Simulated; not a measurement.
Single-point calculation, with input and output: CsGeI₃ (charge −0.2)

- system: CsGeI₃ (R3m, 5 atoms in the cell, total charge −0.2)
- method: DFT PBE, scalar-relativistic, plane waves, PAW, no spin polarisation

The structure derives from an entry of the Crystallography Open Database. Figures and captions count atoms from 1; the log counts them from 0 in places.

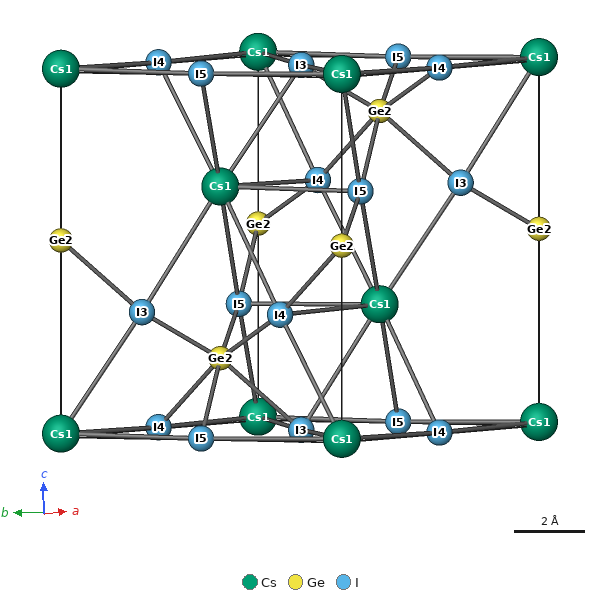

Fig. 1: The structure as given in the input (ball-and-stick view of the cell 3 times as large as that of the calculation, set on its symmetry axes, seen at an oblique angle; atoms are numbered from 1 in the order of the input). An atom can appear more than once, as a periodic image. Near neighbours in the periodic cell (some may lie outside the picture): Cs has 12 I at 4.18 to 4.31 Å; Ge has 6 I at 2.75 to 3.26 Å; I has 4 Cs at 4.18 to 4.31 Å and 2 Ge at 2.75 to 3.26 Å.

**Summary**

| quantity | value |
| --- | --- |
| outcome | converged |
| space group (tolerance 0.01 Å) | R3m (160) |
| electrons treated | 74.200 |
| free energy | −32507.4029 eV |
| Fermi energy | 6.606 eV |
| gap on the k-point mesh | none (metallic) |
| pressure | 1.13 GPa |
| largest force (length of the vector) | 0.510 eV/Å |
| hardware | 2 threads of Arm Neoverse N1, 98 GiB of memory available, shared host |
| wall time | 52 s (CPU time 1.7 min) |
| peak memory | 0.56 GiB |

**Remarks**

The cell is charged and computed with a neutralising background, so its energy and pressure depend on the cell and aren't those of a real crystal.

**Input file**
```yaml
crystal:
  lattice:
    - [4.1791, 2.41280451, 3.5366]
    - [-4.1791, 2.41280451, 3.5366]
    - [0.0, -4.8256090199, 3.5366]
  atoms:
    - { symbol: Cs, position: [0.01, 0.01, 0.01] }
    - { symbol: Ge, position: [0.53943, 0.53943, 0.53943] }
    - { symbol: I, position: [0.50693, 0.99874, 0.50693] }
    - { symbol: I, position: [0.50693, 0.50693, 0.99874] }
    - { symbol: I, position: [0.99874, 0.50693, 0.50693] }
total_charge: -0.2
basis:
  ecutwfc: 420
  fft_grid_basis: typed
kpoints:
  mp_grid: { grid: [6, 6, 6] }
hamiltonian:
  xc: pbe
  pseudopotentials: { kind: paw }
scf:
  occupations: { method: gaussian, width: 0.05 }
output:
  forces: true
  stress: true
  eigenvalues: true
  bader: true
  write_density: true
  volumetric_format: npy
```

Run as:
```bash
dft run input.yaml --threads 2 --pin off --max-ram 4096MiB --backend cpu --events-out ev --progress --plain --runs-dir out
```

**What the program printed**
```
Engine: dft, aarch64-unknown-linux-gnu
Pseudopotentials: kind: paw
Pseudopotential: Cs, paw, valence charge 9, recommended cutoff 420 eV (normal), Cs.paw
Pseudopotential: Ge, paw, valence charge 14, recommended cutoff 420 eV (normal), Ge.paw
Pseudopotential: I, paw, valence charge 17, recommended cutoff 420 eV (normal), I.paw
Functional definition: PBE
  parameter kappa = 0.804
  parameter beta = 0.06672455060314922
  exchange = pbe_x(kappa = kappa, mu = beta*pi^2/3)
  correlation = pbe_c(beta = beta)
Crystal: 5 atoms, lattice volume = 213.965 Å³
Basis set: ecut = 420 eV, 4139 PW (Γ), exchange–correlation on 80×80×80 points (8 copies of the dense FFT grid, shifted against one another)
Bands: 45, of which v1, the nominal top of the filled ones, is band 37 counted from 1 (36 counted from 0)
Symmetry: 6 space group operations
Space group: R3m (ITA 160), of the structure as read, at distance tolerance 6.0e-5 Å
k-points: 32 of 216 (time reversal used)
Non-local potential: Cs, projectors of the file, l = 0: 3, l = 1: 2, l = 2: 2, l = 3: 2
Non-local potential: Ge, projectors of the file, l = 0: 2, l = 1: 2, l = 2: 3, l = 3: 1
Non-local potential: I, projectors of the file, l = 0: 2, l = 1: 2, l = 2: 2, l = 3: 2
PAW form: soft (Blöchl's): semilocal exchange-correlation on the pseudo side does not see the compensation charge
PAW one-centre angular grid: Cs, 194 points (default); XC on 64 Gauss nodes
PAW one-centre angular grid: Ge, 590 points (default); XC on 64 Gauss nodes
PAW one-centre angular grid: I, 590 points (default); XC on 64 Gauss nodes
Initial density: superposition of atomic densities (neutral atoms scaled as one to the charged cell's electrons: chi_scale 0, normalization atom), corrected by the library's trained network
Initial wavefunctions: pseudopotential atomic-orbital guess
Functional: x = pbe(κ = 0.804, μ = 0.2195149727645171), c = pbe(β = 0.06672455060314922)
SCF iter   1: F=—  HF=-32507.451764 eV  |F-HF|=—  |Δ(HF+E_count)|=         —  Δρ=6.08e-3  dr2=9.85e-2  ethr=1.77e-3  ⟨swp⟩=10.3  Hψ=6670  notcnv=0  defer=5
preconditioner: auto → LDOS  [metal: Δε(μ)=0.026 eV  Ē_g=9.827 eV  σ=0.050 eV  W_gap=0.28  n_scr=32 (ndim 8)  ℏωp=14.4 eV  f_vac=0.098  D(μ)=2.40/eV (n_scr^D=6)  β→1.0]
SCF iter   2: F=—  HF=-32507.414497 eV  |F-HF|=—  |Δ(HF+E_count)|=   3.73e-2  Δρ=3.07e-3  dr2=2.53e-2  ethr=1.33e-4  ⟨swp⟩=3.0  Hψ=3270  notcnv=0  defer=56
SCF iter   3: F=—  HF=-32507.403345 eV  |F-HF|=—  |Δ(HF+E_count)|=   1.12e-2  Δρ=6.60e-4  dr2=1.21e-3  ethr=3.40e-5  ⟨swp⟩=2.2  Hψ=2774  notcnv=0  defer=56
SCF iter   4: F=—  HF=-32507.402994 eV  |F-HF|=—  |Δ(HF+E_count)|=   3.50e-4  Δρ=2.71e-4  dr2=3.06e-4  ethr=1.64e-6  ⟨swp⟩=3.0  Hψ=2576  notcnv=0  defer=56
SCF iter   5: F=—  HF=-32507.402928 eV  |F-HF|=—  |Δ(HF+E_count)|=   6.63e-5  Δρ=1.10e-4  dr2=3.14e-5  ethr=4.12e-7  ⟨swp⟩=2.0  Hψ=2097  notcnv=0  defer=56
SCF iter   6: F=—  HF=-32507.402889 eV  |F-HF|=—  |Δ(HF+E_count)|=   3.90e-5  Δρ=3.66e-5  dr2=4.37e-6  ethr=4.23e-8  ⟨swp⟩=2.0  Hψ=2602  notcnv=0  defer=56
SCF iter   7: F=—  HF=-32507.402890 eV  |F-HF|=—  |Δ(HF+E_count)|=   8.60e-7  Δρ=1.41e-5  dr2=5.16e-7  ethr=5.89e-9  ⟨swp⟩=2.0  Hψ=2098  notcnv=0  defer=56
SCF iter   8: F=-32507.402890 eV  HF=-32507.402890 eV  |F-HF|=2.67e-8  |Δ(HF+E_count)|=   9.56e-8  Δρ=5.72e-6  dr2=6.61e-8  ethr=1.35e-10  ⟨swp⟩=12.3  Hψ=7409  notcnv=0
SCF 1 converged in 8 iterations: F = -32507.402890 eV  dr2 = 6.61e-8
  greatest PAW one-centre occupation: 0.999 electrons in one spin orbital (limit 2), on the I atom at site 3 (counted from 0), in its partial waves of l = 2
SCF converged after 8 iterations
Free energy (F): -32507.402890 eV
Harris-Foulkes:  -32507.402890 eV  (|F-HF|=2.67e-8)
Internal energy: -32507.399893 eV  (E = F + TS)
E sigma→0 (E₀):  -32507.401392 eV
Entropy (-TS):   -0.002997 eV (-0.599 meV/atom)
Fermi energy:    6.605900 eV
--- Per-component energies (eV) ---
  E_band       = -1420.698110
  E_kinetic    = 819.946690
  E_local      = -10123.916886  (includes V_loc(G=0)·N_el)
  E_nonlocal   = 171.449008
  E_hartree    = 4931.402331
  E_xc         = -635.618962
  E_vxc        = -578.477684  (∫ρ·V_xc dr)
  E_paw        = -21529.499390  (= ΣΔE_a)
  E_vpaw       = -1572.492745  (= ΣTr[D̂ρ^β])
  E_aug_tail   = 0.000305  (compensation charges beyond the density's cutoff)
  E_ewald      = -6141.162990
  E_smearing   = -0.002997  (= −TS)
  E_closure    = -0.000000  (closes the sum)
  E_deformation_potential = -2.161481  (in the stress; not in F)
  Σ components = -32507.402890   (vs F -32507.402890, Δ=0.00e0)
--- Forces (eV/Å), atoms counted from 1 ---
  atom   1  Cs     0.00000000     0.00000000     0.00316710
  atom   2  Ge     0.00000000    -0.00000000    -0.50969343
  atom   3  I     -0.26303323     0.15186231     0.16877772
  atom   4  I      0.00000000    -0.30372462     0.16877772
  atom   5  I      0.26303323     0.15186231     0.16877772
  max |Σ_I F_I| component: 1.93e-4 eV/Å
--- Stress (GPa, compression-positive) ---
        1.242354       0.000000       0.000000
        0.000000       1.242354      -0.000000
        0.000000      -0.000000       0.900237
  P = ⅓ Tr σ = 1.1283 GPa (11.283 kbar)
--- Band table (eV; the first three rows and the last of 32) ---
  k-point 0: bands = ["-39.4737", "-39.4731", "-39.4731", "-39.4323", "-39.4323", "-39.4319", "-39.4314", "-39.4310", "-39.4310", "-39.3168", "-39.3168", "-39.3168", "-39.3161", "-39.3161", "-39.3156", "-19.2775", "-19.2775", "-19.2567", "-19.2567", "-19.2453", "-16.4570", "-7.8002", "-6.8302", "-6.8302", "-3.2754", "-3.2754", "-3.2730", "-1.5727", "0.9691", "0.9691", "1.3229", "3.3726", "3.3726", "3.5204", "3.6996", "3.7119", "3.7119", "8.1070", "8.7464", "8.7464", "8.7614", "9.0925", "9.0925", "10.4499", "10.5386"]
  k-point 1: bands = ["-39.4736", "-39.4731", "-39.4731", "-39.4323", "-39.4322", "-39.4319", "-39.4314", "-39.4311", "-39.4310", "-39.3168", "-39.3168", "-39.3168", "-39.3161", "-39.3161", "-39.3157", "-19.2775", "-19.2775", "-19.2567", "-19.2567", "-19.2453", "-16.4568", "-7.7590", "-6.8819", "-6.8289", "-3.2722", "-3.2712", "-3.2643", "-1.7406", "0.9910", "0.9989", "1.7103", "3.3046", "3.3231", "3.4548", "3.5746", "3.6614", "3.7025", "8.4301", "8.8493", "8.9328", "9.0121", "9.1583", "9.3881", "9.9315", "10.4319"]
  k-point 2: bands = ["-39.4736", "-39.4732", "-39.4731", "-39.4322", "-39.4321", "-39.4318", "-39.4315", "-39.4312", "-39.4311", "-39.3168", "-39.3168", "-39.3168", "-39.3161", "-39.3160", "-39.3157", "-19.2775", "-19.2774", "-19.2567", "-19.2567", "-19.2453", "-16.4563", "-7.6578", "-7.0040", "-6.8265", "-3.2657", "-3.2645", "-3.2493", "-1.9994", "1.0602", "1.0637", "2.3523", "3.1637", "3.2048", "3.3168", "3.4464", "3.5864", "3.8184", "7.8657", "9.2185", "9.2515", "9.4578", "9.6580", "10.0362", "10.0476", "10.4498"]
  k-point 31: bands = ["-39.4734", "-39.4732", "-39.4732", "-39.4320", "-39.4320", "-39.4316", "-39.4316", "-39.4314", "-39.4314", "-39.3169", "-39.3167", "-39.3167", "-39.3160", "-39.3160", "-39.3159", "-19.2774", "-19.2774", "-19.2567", "-19.2567", "-19.2454", "-16.4547", "-7.2476", "-7.0540", "-7.0540", "-3.3465", "-3.3088", "-3.3088", "-3.3082", "2.1760", "2.3012", "2.3012", "3.1226", "3.1226", "4.1509", "4.1599", "4.1599", "5.3992", "6.2435", "6.5030", "6.5030", "8.8268", "9.7934", "9.8374", "9.8374", "11.0467"]
--- Bader charges: 5 sites ---
  site symbol  charge [e]  shift [e]
     0     Cs      0.8361     0.0000
     1     Ge      0.5752     0.0003
     2      I     -0.5371     0.0001
     3      I     -0.5371     0.0001
     4      I     -0.5371     0.0001
  estimated error of the sums over rays = 4.2e-4 e
```

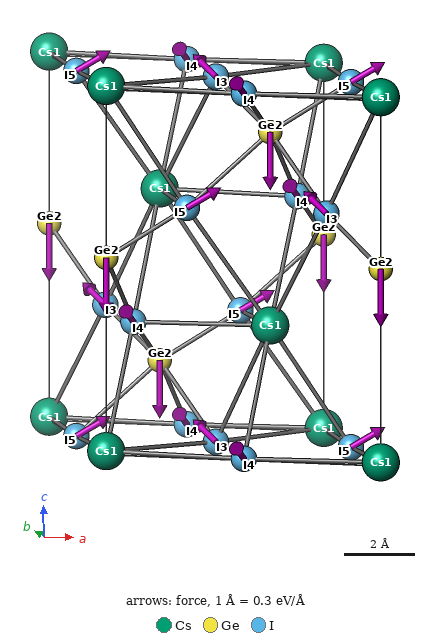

Fig. 2: Forces on the atoms as pink arrows (ball-and-stick view of the cell 3 times as large as that of the calculation, set on its symmetry axes, seen slightly off an axis; atoms are numbered from 1 in the order of the input); the smallest are left out. The largest act on Ge2 (0.51 eV/Å); all 3 I atoms (0.35 eV/Å). The geometry is not a stationary point of this energy.

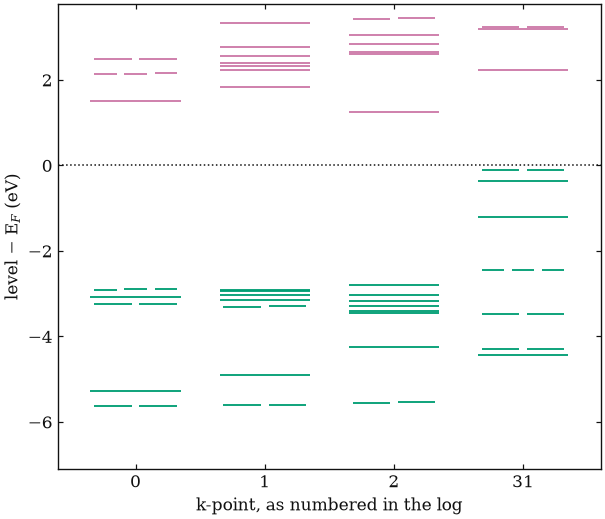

Fig. 3: Kohn–Sham levels near the Fermi level (dotted) at the few k-points that the log prints; levels within 0.02 eV of each other stand side by side. The system is metallic on the full mesh.
